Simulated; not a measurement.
**Run report: C$_{3}$H$_{9}$Al, single-point calculation**

C$_{3}$H$_{9}$Al, computed with RKS PBE0-D4/def2-TZVPP.

The geometry is the reactant side of a reaction. The reaction was set up to form C2–H4 and to break Al1–C2 and C3–H4 (atoms counted from 1 in the order of the input); sticks are drawn by distance alone. The geometry comes from this level: PBE0-D4/def2-TZVP.

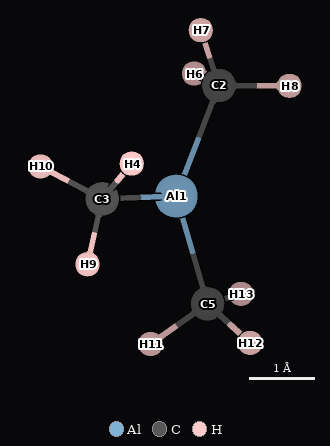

**Figure 1.** The input geometry (ball-and-stick view, seen at a tilt; atoms are numbered from 1 in the order of the input). Sticks mark near contacts. Bond lengths as drawn: Al–C 1.96 Å and C–H 1.09 to 1.10 Å.

Summary

| quantity | value |
| --- | --- |
| outcome | converged |
| total energy | −9849.8219 eV |
| mean-field energy | −9849.6502 eV |
| dispersion energy | −0.1717 eV |
| SCF solution under orbital rotations | stable |
| HOMO | −7.53 eV |
| LUMO | −0.34 eV |
| hardware | 4 threads of Arm Neoverse V2, 23 GiB of memory available, shared host |
| wall time | 2.1 s (CPU time 7.8 s) |
| peak memory | 0.56 GiB |

The input
```yaml
crystal:
  periodic: [false, false, false]
  atoms:
    - {symbol: Al, position_ang: [0.001396, -0.001311, -0.000662]}
    - {symbol: C, position_ang: [0.744977, 0.599970, 1.708215]}
    - {symbol: C, position_ang: [-0.378199, -1.900325, -0.290953]}
    - {symbol: H, position_ang: [0.497927, -2.519433, -0.068805]}
    - {symbol: C, position_ang: [-0.365730, 1.299083, -1.417975]}
    - {symbol: H, position_ang: [0.049666, 1.278996, 2.215489]}
    - {symbol: H, position_ang: [0.968286, -0.218099, 2.397689]}
    - {symbol: H, position_ang: [1.667551, 1.171806, 1.557550]}
    - {symbol: H, position_ang: [-0.700602, -2.128662, -1.310035]}
    - {symbol: H, position_ang: [-1.168694, -2.242265, 0.387828]}
    - {symbol: H, position_ang: [-1.378363, 1.179804, -1.817893]}
    - {symbol: H, position_ang: [0.313337, 1.143691, -2.264928]}
    - {symbol: H, position_ang: [-0.251451, 2.336945, -1.095319]}
basis:
  gaussian: {orbitals: def2-TZVPP}
hamiltonian: {xc: pbe0, dispersion: d4}
output: {orbitals: {seedname: orbitals}}
```

Run as:
```bash
dft run in.yaml --threads 4 --pin off --events-out ev --progress --plain --max-ram 9574MiB
```

The program's output
```
Functional definition: PBE0
  name "PBE0"
  cite "Adamo & Barone, J. Chem. Phys. 110, 6158 (1999) doi:10.1063/1.478522"
  cite "Perdew, Burke & Ernzerhof, Phys. Rev. Lett. 77, 3865 (1996) doi:10.1103/PhysRevLett.77.3865"
  parent pbe
  parameter a = 0.25
  parameter kappa = 0.804
  parameter beta = 0.06672455060314922
  exchange = (1 - a)*pbe_x(kappa = kappa, mu = beta*pi^2/3) + a*exact_x
  correlation = pbe_c(beta = beta)
1371 factors; their error is unknown
mean field evaluation 1: about -9833.8585 eV, gradient 8.4e1 eV
mean field evaluation 2: about -9829.9178 eV, gradient 8.6e1 eV
mean field evaluation 4: about -9849.6488 eV, gradient 1.1e0 eV
mean field evaluation 8: about -9849.6500 eV, gradient 4.1e-1 eV
mean field -9849.65017413 eV, -361.9679675666 hartree, gradient 4.7e-5 eV, S^2 0.000000; 0 other end points of the search recorded, 0 dependent functions left out
reference -9849.65021097 eV, -361.9679689203 hartree; 20, 20 occupied and 241, 241 virtual orbitals, 1371 factors
Total energy: -9849.82188807 eV, -361.9742779374 hartree
```

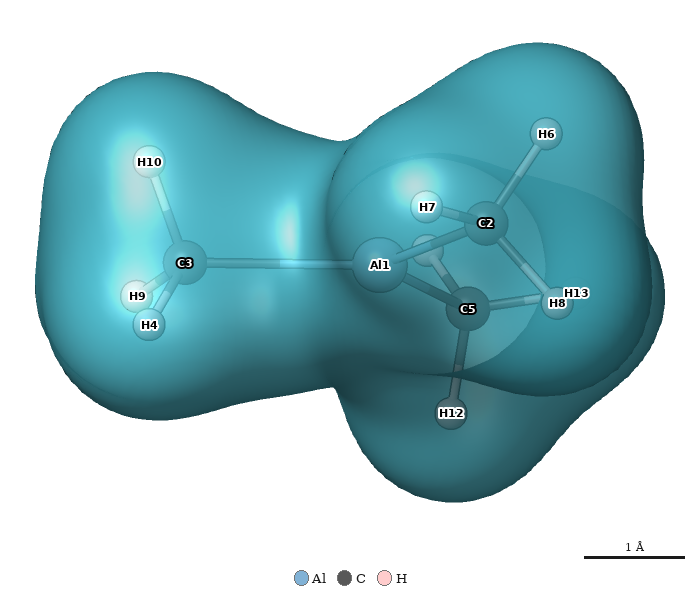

**Figure 2.** Isosurface of the electron density at 0.05 e/Å³ (cyan), seen from the side. At this value the surface is in one piece. On the grid the lowest density along these lines, outside the cores, is 0.62 e/Å³ (C–Al, 1.96 Å) and 1.8 e/Å³ (C–H, 1.09 Å).

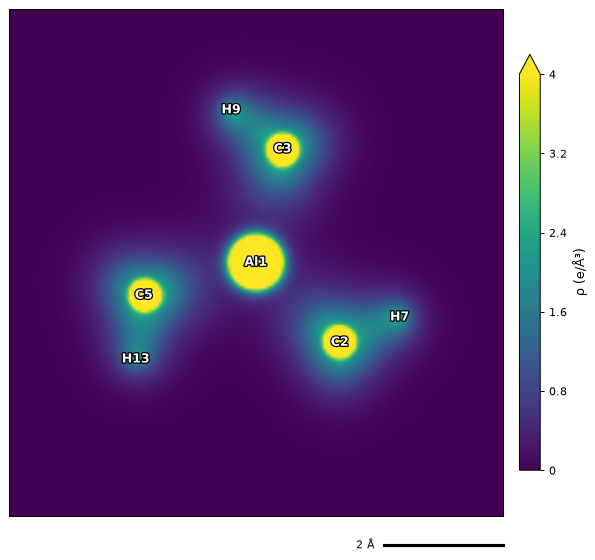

**Figure 3.** Electron density on the plane of atoms C3, Al1 and C5. C–Al (1.96 Å): ρ is about 0.72 e/Å³ halfway.

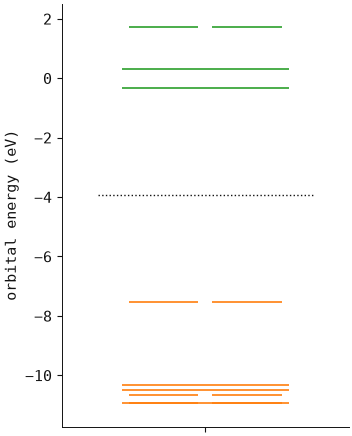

**Figure 4.** Orbital energies near the frontier; the dotted line parts filled from empty levels, and levels within 0.02 eV of each other stand side by side. Highest filled −7.53 eV, lowest empty −0.34 eV, 7.19 eV apart.
